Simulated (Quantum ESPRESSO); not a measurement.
## AgBr under biaxial strain, [001] free

How do the gap, the valleys and the masses of AgBr change in a film strained to its substrate, grown along [001]? The cell was relaxed beforehand at this level; its volume lies 8.7 % under that of the starting entry.

Program: Quantum ESPRESSO 7.5. Level of theory: DFT LDA, scalar-relativistic, plane waves, GBRV ultrasoft pseudopotentials. Results are calculated unless marked as measured.

The database entry behind the starting cell differs from later determinations by our own check (about 0.6 % short of the room-temperature cell), so it need not match the best structure at ambient conditions.

## (1) The structure

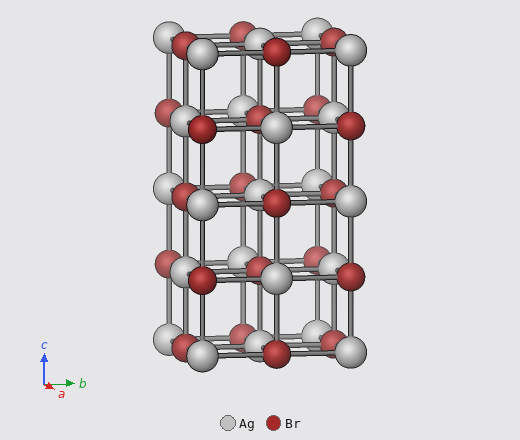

The cell as given, slightly off an axis (silver light grey, bromine red). 1×1×2 cells are drawn. This picture shows the conventional cell, with its axes. Some periodic images of atoms are drawn too.

## (2) Ground state

The ground state of the cell from which the strained cells are made.

scf.in

```
&control
   calculation = 'scf'
   prefix = 'x'
   outdir = './tmp'
   pseudo_dir = './pseudo'
   tprnfor = .true.
   tstress = .true.
/
&system
   ibrav = 0
   nat = 2
   ntyp = 2
   ecutwfc = 40.0
   ecutrho = 240.0
   occupations = 'fixed'
   nbnd = 15
/
&electrons
   conv_thr = 1.0d-12
   mixing_beta = 0.7
   electron_maxstep = 100
/
ATOMIC_SPECIES
 Ag    107.8682  Ag.upf
 Br     79.9040  Br.upf
CELL_PARAMETERS angstrom
     0.000000000    2.783978995    2.783978995
     2.783978995    0.000000000    2.783978995
     2.783978995    2.783978995    0.000000000
ATOMIC_POSITIONS crystal
 Ag     0.000000000   0.000000000   0.000000000
 Br     0.500000000   0.500000000   0.500000000
K_POINTS automatic
 8 8 8 0 0 0
```

The run is started by

```sh
> OMP_NUM_THREADS=1 mpirun -n 4 pw.x -nk 4 -in scf.in > scf.out
```

The program printed:

```text
Program PWSCF v.7.5

     This program is part of the open-source Quantum ESPRESSO suite
     for quantum simulation of materials; please cite
         "P. Giannozzi et al., J. Phys.:Condens. Matter 21 395502 (2009);
         "P. Giannozzi et al., J. Phys.:Condens. Matter 29 465901 (2017);
         "P. Giannozzi et al., J. Chem. Phys. 152 154105 (2020);
     in publications or presentations arising from this work. More details at

     Message from routine setup:
[...]
Total force =     0.000000     Total SCF correction =     0.000000

     Computing stress (Cartesian axis) and pressure

          total   stress  (Ry/bohr**3)                   (kbar)     P=       -0.36
  -0.00000243   0.00000000   0.00000000           -0.36        0.00        0.00
   0.00000000  -0.00000243   0.00000000            0.00       -0.36        0.00
   0.00000000   0.00000000  -0.00000243            0.00        0.00       -0.36

     Writing all to output data dir ./tmp/x.save/ :
     XML data file, charge density, pseudopotentials, collected wavefunctions

   JOB DONE.
[key lines of the parts left out:]
!    total energy              =    -342.30052988 Ry
convergence has been achieved in  11 iterations
```

Elapsed: 3.8 s, on 4 MPI ranks of Intel Xeon Platinum 8559C (Emerald Rapids), shared host; peak memory 0.08 GiB; 15 s of CPU time.

This step gave:

```yaml
free_energy: -4657.2360 eV
energy_per_atom: -2328.6180 eV
volume_per_atom: 21.58 Å³
pressure: -0.036 GPa
gap_on_the_ground_state_mesh: 0.375 eV
```

At this level the gap is 0.38 eV on the k-mesh of the self-consistent run, which can miss the band edges.

## (3) Cell, strain +0 %

The unstrained member of the series.

scf.in: that of step 2 with these lines changed.

```diff
@@ -14,7 +14,8 @@
    ecutrho = 240.0
-   occupations = 'fixed'
-   nbnd = 15
+   occupations = 'smearing'
+   smearing = 'gaussian'
+   degauss = 0.001
 /
 &electrons
-   conv_thr = 1.0d-12
+   conv_thr = 1.0d-10
    mixing_beta = 0.7
@@ -26,4 +27,4 @@
 CELL_PARAMETERS angstrom
-     0.000000000    2.783978995    2.783978995
-     2.783978995    0.000000000    2.783978995
+     0.000000000    2.783978995    2.783422199
+     2.783978995    0.000000000    2.783422199
      2.783978995    2.783978995    0.000000000
```

The program printed:

```text
[banner, memory and clock lines left out]
Program PWSCF v.7.5

     Message from routine setup:
     using ibrav=0 with symmetry is DISCOURAGED, use correct ibrav instead

     G-vector sticks info

     bravais-lattice index     =            0
     lattice parameter (alat)  =       7.4394  a.u.
     unit-cell volume          =     291.1639 (a.u.)^3
     number of atoms/cell      =            2
     number of atomic types    =            2
[...]
Total force =     0.000000     Total SCF correction =     0.000000

     Computing stress (Cartesian axis) and pressure

          total   stress  (Ry/bohr**3)                   (kbar)     P=       -0.16
  -0.00000137   0.00000000  -0.00000000           -0.20        0.00       -0.00
   0.00000000  -0.00000137  -0.00000000            0.00       -0.20       -0.00
  -0.00000000  -0.00000000  -0.00000061           -0.00       -0.00       -0.09

     XML data file, charge density, pseudopotentials, collected wavefunctions
[key lines of the parts left out:]
!    total energy              =    -342.30051993 Ry
the Fermi energy is     9.7803 ev
convergence has been achieved in  10 iterations
```

Elapsed: 5.2 s, on 4 MPI ranks; peak memory 0.08 GiB.

The pressure is -0.02 GPa.

The run ends at a pressure of -0.02 GPa.

## (4) Band edges, strain +0 %

Central differences along 13 directions give the curvature at each extremum. Two step lengths are used, which the caption names.

bands.in

```
&control
  verbosity = 'high'
   calculation = 'bands'
   prefix = 'x'
   outdir = './tmp'
   pseudo_dir = './pseudo'
/
&system
  nbnd = 21
   ibrav = 0
   nat = 2
   ntyp = 2
   ecutwfc = 40.0
   ecutrho = 240.0
   occupations = 'smearing'
   smearing = 'gaussian'
   degauss = 0.001
/
&electrons
  diago_full_acc = .true.
  diago_thr_init = 1.0d-9
   conv_thr = 1.0d-10
   mixing_beta = 0.7
   electron_maxstep = 100
/
ATOMIC_SPECIES
 Ag    107.8682  Ag.upf
 Br     79.9040  Br.upf
CELL_PARAMETERS angstrom
     0.000000000    2.783978995    2.783422199
     2.783978995    0.000000000    2.783422199
     2.783978995    2.783978995    0.000000000
ATOMIC_POSITIONS crystal
 Ag     0.000000000   0.000000000   0.000000000
 Br     0.500000000   0.500000000   0.500000000
K_POINTS crystal
 212
   0.000000000  0.000000000  0.000000000 1
   0.000000000  0.003544672  0.003544672 1
   0.003544672  0.000000000  0.003544672 1
   0.003543963  0.003543963  0.000000000 1
   0.002506462  0.002506462  0.005012923 1
  -0.002506462  0.002506462  0.000000000 1
   0.002505960  0.005012422  0.002506462 1
  -0.002505960  0.000000501  0.002506462 1
      [... 204 more points cut here ...]
```

The run is started by

```sh
> OMP_NUM_THREADS=1 mpirun -n 4 pw.x -nk 4 -in bands.in > bands.out
```

The program printed:

```text
[banner, memory and clock lines left out]
Program PWSCF v.7.5

     Atomic positions and unit cell read from directory:
     ./tmp/x.save/

     Message from routine setup:
     using ibrav=0 with symmetry is DISCOURAGED, use correct ibrav instead

     G-vector sticks info

     bravais-lattice index     =            0
     lattice parameter (alat)  =       7.4394  a.u.
     unit-cell volume          =     291.1639 (a.u.)^3
     number of atoms/cell      =            2
     number of atomic types    =            2
     number of electrons       =        26.00
[...]
19.3432  20.2613  21.4447  21.4552  21.4605

          k = 0.0000 0.0050 0.0000 (  1243 PWs)   bands (ev):

[...]
19.3432  20.2613  21.4447  21.4552  21.4605

          k = 0.0000 0.0000 0.0050 (  1243 PWs)   bands (ev):

[...]
19.3426  20.2613  21.4499  21.4552  21.4552

     [... levels at further points cut ...]
          k =-0.3246-0.3825 0.3246 (  1235 PWs)   bands (ev):

   -80.8461 -44.4373 -44.4355 -44.4355  -5.6741   3.3573   4.6518   4.6615
     6.6040   6.6122   7.0002   9.4325   9.4601  12.8333  15.6025  15.9773
    16.7151  21.7282  22.8196  22.8451  24.2520

     XML data file, pseudopotentials, collected wavefunctions
```

It took 7.3 s on 4 MPI ranks; peak memory 0.09 GiB.

Principal masses from central differences at 0.008 and 0.03 1/Å; none where several bands meet, where no mass tensor could be fitted or where the gap at the point is too small for a parabola; 0.04 and 0.08 1/Å away from Γ, extrapolated to zero step, since the plane-wave count jumps with k. Band extrema:

| band | point | k1 | k2 | k3 | valleys in the zone | degeneracy | E - E_VBM (eV) | direct gap there (eV) | m1 (m_e) | m2 (m_e) | m3 (m_e) | DOS mass of one valley (m_e) | conductivity mass (m_e) | non-parabolicity (1/eV) |
| --- | --- | --- | --- | --- | --- | --- | --- | --- | --- | --- | --- | --- | --- | --- |
| conduction | Γ | 0 | 0 | 0 | 1 | 1 | 0.3744 | 2.653 | 0.174 | 0.174 | 0.174 | 0.174 | 0.174 | - |
| conduction | (0.5,0.5,0) | 0.5 | 0.5 | 0 | 1 | 1 | 1.126 | 3.726 | 0.286 | 0.286 | 0.456 | 0.334 | 0.327 | - |
| conduction | (0,0.5,0.5) | 0 | 0.5 | 0.5 | 2 | 1 | 1.126 | 3.726 | 0.286 | 0.286 | 0.456 | 0.334 | 0.326 | - |
| valence | (0,0,-0.5) | 0 | 0 | -0.5 | 4 | 2 | 0 | 3.224 | - | - | - | - | - | - |

The gap is 0.374 eV.

## (5) Cell, strain -0.5 %

The strain in the plane is imposed. The free axis is adjusted in a few runs until its stress vanishes, with the ions relaxed where symmetry leaves them free; the last run is shown.

The cell differs from the one that the last finished run ended in (c 3.937 → 3.917 Å, γ 60.0 → 59.7°; other edges change by under 0.2 %).

scf.in: that of step 3 with these lines changed.

```diff
@@ -27,5 +27,5 @@
 CELL_PARAMETERS angstrom
-     0.000000000    2.783978995    2.783422199
-     2.783978995    0.000000000    2.783422199
-     2.783978995    2.783978995    0.000000000
+     0.000000000    2.770059100    2.796131512
+     2.770059100    0.000000000    2.796131512
+     2.770059100    2.770059100    0.000000000
 ATOMIC_POSITIONS crystal
```

The run is started by

```sh
> OMP_NUM_THREADS=1 mpirun -n 4 pw.x -nk 4 -in scf.in > scf.out
```

The program printed:

```text
[banner, memory and clock lines left out]
Program PWSCF v.7.5

     Message from routine setup:
     using ibrav=0 with symmetry is DISCOURAGED, use correct ibrav instead

     G-vector sticks info

     bravais-lattice index     =            0
     lattice parameter (alat)  =       7.4378  a.u.
     unit-cell volume          =     289.5758 (a.u.)^3
     number of atoms/cell      =            2
     number of atomic types    =            2
[...]
Total force =     0.000000     Total SCF correction =     0.000000

     Computing stress (Cartesian axis) and pressure

          total   stress  (Ry/bohr**3)                   (kbar)     P=        3.63
   0.00003704   0.00000000   0.00000000            5.45        0.00        0.00
   0.00000000   0.00003704   0.00000000            0.00        5.45        0.00
   0.00000000   0.00000000  -0.00000003            0.00        0.00       -0.00

     XML data file, charge density, pseudopotentials, collected wavefunctions
[key lines of the parts left out:]
!    total energy              =    -342.30038505 Ry
the Fermi energy is     9.7391 ev
convergence has been achieved in  10 iterations
```

Elapsed: 5.2 s, on 4 MPI ranks; peak memory 0.13 GiB.

With a free strain of +0.44 %, built into this cell, the stress on the free axis is gone.

## (6) Band edges, strain -0.5 %

bands.in

```
&control
  verbosity = 'high'
   calculation = 'bands'
   prefix = 'x'
   outdir = './tmp'
   pseudo_dir = './pseudo'
/
&system
  nbnd = 21
   ibrav = 0
   nat = 2
   ntyp = 2
   ecutwfc = 40.0
   ecutrho = 240.0
   occupations = 'smearing'
   smearing = 'gaussian'
   degauss = 0.001
/
&electrons
  diago_full_acc = .true.
  diago_thr_init = 1.0d-9
   conv_thr = 1.0d-10
   mixing_beta = 0.7
   electron_maxstep = 100
/
ATOMIC_SPECIES
 Ag    107.8682  Ag.upf
 Br     79.9040  Br.upf
CELL_PARAMETERS angstrom
     0.000000000    2.770059100    2.796131512
     2.770059100    0.000000000    2.796131512
     2.770059100    2.770059100    0.000000000
ATOMIC_POSITIONS crystal
 Ag     0.000000000   0.000000000   0.000000000
 Br     0.500000000   0.500000000   0.500000000
K_POINTS crystal
 106
   0.000000000  0.000000000  0.000000000 1
   0.000000000  0.003526949  0.003526949 1
   0.003526949  0.000000000  0.003526949 1
   0.003560145  0.003560145  0.000000000 1
   0.002493929  0.002493929  0.004987859 1
  -0.002493929  0.002493929  0.000000000 1
   0.002517403  0.005011332  0.002493929 1
  -0.002517403 -0.000023473  0.002493929 1
      [... 98 more points cut here ...]
```

The run is started by

```sh
> OMP_NUM_THREADS=1 mpirun -n 4 pw.x -nk 4 -in bands.in > bands.out
```

The program printed:

```text
[banner, memory and clock lines left out]
Program PWSCF v.7.5

     Atomic positions and unit cell read from directory:
     ./tmp/x.save/

     Message from routine setup:
     using ibrav=0 with symmetry is DISCOURAGED, use correct ibrav instead

     G-vector sticks info

     bravais-lattice index     =            0
     lattice parameter (alat)  =       7.4378  a.u.
     unit-cell volume          =     289.5758 (a.u.)^3
     number of atoms/cell      =            2
     number of atomic types    =            2
     number of electrons       =        26.00
[...]
19.4528  20.3505  21.4205  21.6562  21.6669

          k = 0.0000 0.0050 0.0000 (  1243 PWs)   bands (ev):

[...]
19.4528  20.3505  21.4205  21.6562  21.6669

          k =-0.0000-0.0000 0.0050 (  1243 PWs)   bands (ev):

[...]
19.4530  20.3503  21.4100  21.6669  21.6669

     [... levels at further points cut ...]
          k = 0.3842-0.3842 0.3230 (  1220 PWs)   bands (ev):

   -80.7671 -44.3591 -44.3576 -44.3554  -5.6033   3.4081   4.7070   4.7288
     6.6837   6.6892   7.0824   9.5018   9.5950  12.9191  15.6733  16.1176
    16.8271  21.8558  22.8875  22.9794  24.3756

     XML data file, pseudopotentials, collected wavefunctions
```

Run time: 4.4 s. Hardware: 4 MPI ranks; peak memory 0.13 GiB; 17 s of CPU time.

Principal masses from central differences at 0.008 and 0.03 1/Å; none where several bands meet, where no mass tensor could be fitted or where the gap at the point is too small for a parabola; 0.04 and 0.08 1/Å away from Γ, extrapolated to zero step, since the plane-wave count jumps with k. Band extrema:

```csv
band,point,k1,k2,k3,valleys in the zone,degeneracy,E - E_VBM (eV),direct gap there (eV),m1 (m_e),m2 (m_e),m3 (m_e),DOS mass of one valley (m_e),conductivity mass (m_e),non-parabolicity (1/eV)
conduction,Γ,0,0,0,1,1,0.3444,2.653,0.173,0.173,0.177,0.174,0.174,-
valence,"(0,0.5,0)",0,0.5,0,4,1,0,3.174,0.232,0.413,6.42,0.85,0.435,-
```

The gap is 0.344 eV, -30 meV against the first member of the series.

## (7) Cell, strain +0.5 %

The cell differs from the one that the last finished run ended in (c 3.917 → 3.957 Å, α 60.2 → 59.8°, β 60.2 → 59.8°, γ 59.7 → 60.3°; other edges change by under 0.2 %).

scf.in: that of step 5 with these lines changed.

```diff
@@ -27,5 +27,5 @@
 CELL_PARAMETERS angstrom
-     0.000000000    2.770059100    2.796131512
-     2.770059100    0.000000000    2.796131512
-     2.770059100    2.770059100    0.000000000
+     0.000000000    2.797898890    2.770421915
+     2.797898890    0.000000000    2.770421915
+     2.797898890    2.797898890    0.000000000
 ATOMIC_POSITIONS crystal
```

The run is started by

```sh
> OMP_NUM_THREADS=1 mpirun -n 4 pw.x -nk 4 -in scf.in > scf.out
```

The program printed:

```text
[banner, memory and clock lines left out]
Program PWSCF v.7.5

     Message from routine setup:
     using ibrav=0 with symmetry is DISCOURAGED, use correct ibrav instead

     G-vector sticks info

     bravais-lattice index     =            0
     lattice parameter (alat)  =       7.4407  a.u.
     unit-cell volume          =     292.7093 (a.u.)^3
     number of atoms/cell      =            2
     number of atomic types    =            2
[...]
Total force =     0.000000     Total SCF correction =     0.000000

     Computing stress (Cartesian axis) and pressure

          total   stress  (Ry/bohr**3)                   (kbar)     P=       -3.53
  -0.00003606  -0.00000000  -0.00000000           -5.30       -0.00       -0.00
  -0.00000000  -0.00003606   0.00000000           -0.00       -5.30        0.00
  -0.00000000  -0.00000000   0.00000018           -0.00       -0.00        0.03

     XML data file, charge density, pseudopotentials, collected wavefunctions
[key lines of the parts left out:]
!    total energy              =    -342.30053789 Ry
the Fermi energy is     9.6220 ev
convergence has been achieved in  10 iterations
```

Elapsed: 5.3 s, on 4 MPI ranks; peak memory 0.14 GiB.

With a free strain of -0.49 %, built into this cell, the stress on the free axis is gone.

## (8) Band edges, strain +0.5 %

bands.in

```
&control
  verbosity = 'high'
   calculation = 'bands'
   prefix = 'x'
   outdir = './tmp'
   pseudo_dir = './pseudo'
/
&system
  nbnd = 21
   ibrav = 0
   nat = 2
   ntyp = 2
   ecutwfc = 40.0
   ecutrho = 240.0
   occupations = 'smearing'
   smearing = 'gaussian'
   degauss = 0.001
/
&electrons
  diago_full_acc = .true.
  diago_thr_init = 1.0d-9
   conv_thr = 1.0d-10
   mixing_beta = 0.7
   electron_maxstep = 100
/
ATOMIC_SPECIES
 Ag    107.8682  Ag.upf
 Br     79.9040  Br.upf
CELL_PARAMETERS angstrom
     0.000000000    2.797898890    2.770421915
     2.797898890    0.000000000    2.770421915
     2.797898890    2.797898890    0.000000000
ATOMIC_POSITIONS crystal
 Ag     0.000000000   0.000000000   0.000000000
 Br     0.500000000   0.500000000   0.500000000
K_POINTS crystal
 106
   0.000000000  0.000000000  0.000000000 1
   0.000000000  0.003562396  0.003562396 1
   0.003562396  0.000000000  0.003562396 1
   0.003527411  0.003527411  0.000000000 1
   0.002518994  0.002518994  0.005037988 1
  -0.002518994  0.002518994  0.000000000 1
   0.002494256  0.005013250  0.002518994 1
  -0.002494256  0.000024738  0.002518994 1
      [... 98 more points cut here ...]
```

The run is started by

```sh
> OMP_NUM_THREADS=1 mpirun -n 4 pw.x -nk 4 -in bands.in > bands.out
```

The program printed:

```text
[banner, memory and clock lines left out]
Program PWSCF v.7.5

     Atomic positions and unit cell read from directory:
     ./tmp/x.save/

     Message from routine setup:
     using ibrav=0 with symmetry is DISCOURAGED, use correct ibrav instead

     G-vector sticks info

     bravais-lattice index     =            0
     lattice parameter (alat)  =       7.4407  a.u.
     unit-cell volume          =     292.7093 (a.u.)^3
     number of atoms/cell      =            2
     number of atomic types    =            2
     number of electrons       =        26.00
[...]
19.2632  20.1768  21.2392  21.2495  21.5101

          k = 0.0000 0.0050-0.0000 (  1243 PWs)   bands (ev):

[...]
19.2632  20.1768  21.2392  21.2495  21.5101

          k =-0.0000-0.0000 0.0050 (  1243 PWs)   bands (ev):

[...]
19.2608  20.1769  21.2496  21.2496  21.4994

     [... levels at further points cut ...]
          k = 0.3808-0.3808 0.3264 (  1234 PWs)   bands (ev):

   -80.9231 -44.5149 -44.5119 -44.5112  -5.7427   3.3057   4.5754   4.6180
     6.5264   6.5376   6.9214   9.3279   9.3686  12.7500  15.5369  15.8376
    16.6158  21.6024  22.7113  22.7597  24.1385

     XML data file, pseudopotentials, collected wavefunctions
```

Elapsed: 4.5 s, on 4 MPI ranks; peak memory 0.14 GiB; 17 s of CPU time.

Principal masses from central differences at 0.008 and 0.03 1/Å; none where several bands meet, where no mass tensor could be fitted or where the gap at the point is too small for a parabola; 0.04 and 0.08 1/Å away from Γ, extrapolated to zero step, since the plane-wave count jumps with k. Band extrema:

```
      band      point  k1   k2  k3  valleys in the zone  degeneracy  E - E_VBM (eV)  direct gap there (eV)  m1 (m_e)  m2 (m_e)  m3 (m_e)  DOS mass of one valley (m_e)  conductivity mass (m_e)  non-parabolicity (1/eV)
conduction          Γ   0    0   0                    1           1          0.3403                  2.619     0.171     0.175     0.175                         0.174                    0.174                        -
   valence  (0,0.5,0)   0  0.5   0                    4           1               0                  3.207     0.213     0.784       1.2                         0.585                     0.44                        -
```

The gap is 0.340 eV, -34 meV against the first member of the series.

(Part 1 of 3 ends here.)

[Launcher and loader lines and one remark on files are left out of these logs.]

[Logs are printed without paths, hosts, clocks, repeated set-up lines and the standing remarks that a program may print on its own settings, such as how far it seeks lower states.]

[Hosts, paths, dates, database ids (printed as entryN), source tags and the programs' standing remarks are cut or masked in the printed files.]
